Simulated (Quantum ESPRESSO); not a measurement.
# GaP: electronic free energy of the static lattice less the lowest against volume, fitted and tested on a withheld row

System: GaP, 1 Ga and 1 P in the cell, space group F-43m. From the study “GaP (F-43m): modes at Γ and the response to a field”.

Method: DFT LDA, scalar-relativistic, plane waves, GBRV ultrasoft pseudopotentials (Quantum ESPRESSO 7.5). Settings shared by all rows: cutoff 55 Ry, 8×8×8 k-mesh, fixed occupations, SCF threshold 1.00e-12 Ry.

Each row is one run; the cell is scaled evenly and the fractional positions agree within 0.0002.

The table, with one value held back (times on 4 MPI ranks of Intel Xeon Platinum 8375C at 2.90GHz (Ice Lake), shared host):

```
volume (Å³/atom)  electronic free energy of the static lattice less the lowest (meV/atom)   time
          18.383                                                                    24.29    9 s
           18.97                                                                        ?    8 s
          19.557                                                                     0.00   10 s
          20.143                                                                     3.78  8.6 s
           20.73                                                                    16.07  8.5 s
```

**Question.** Choose a law, fit it, and give the withheld electronic free energy of the static lattice less the lowest (volume = 18.97 Å³/atom).

**Law.** Energy against volume follows the Birch–Murnaghan form, which is a polynomial in the Eulerian strain: second order (which fixes B′ at 4), a parabola in t = (V/19.557)^(−2/3) − 1. In symbols, E = c0 + c1 t + c2 t², with electronic free energy of the static lattice less the lowest in meV/atom.

**Fit.** Least squares on 4 rows gives c0 = 0.028984, c1 = 51.9063 and c2 = 12431.2.

```
volume (Å³/atom)          t  computed     fit  computed − fit
          18.383   0.042135     24.29  24.286           0.004
          19.557          0      0.00   0.029          -0.029
          20.143   -0.01949      3.78   3.739           0.041
           20.73  -0.038088     16.07  16.086          -0.016
```

The slope vanishes at t = -0.002088, so the minimum lies at V = 19.557 × (1 + t)^(−3/2) = 19.62 Å³/atom. There B = V d²E/dV² = (4/9)(1 + t)² (d²E/dt²) / V = 89.9 GPa.

**Prediction.** At volume = 18.97 Å³/atom, t = 0.020524, so the law predicts 6.331 meV/atom. The computed value is 6.25 meV/atom, 0.081 below the prediction. The row lies between fitted rows, so this is an interpolation.

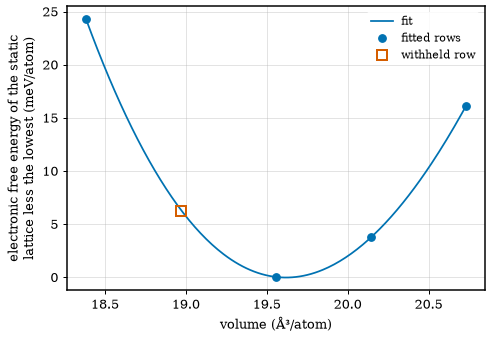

The rows, the fitted law and the withheld row.

[Host names and launcher messages were left out of these logs when they were recorded.]

[Logs are printed without paths, hosts, clocks, repeated set-up lines and the standing remarks that a program may print on its own settings, such as how far it seeks lower states.]

[Hosts, paths, dates, database ids (printed as entryN), source tags and the programs' standing remarks are cut or masked in the printed files.]
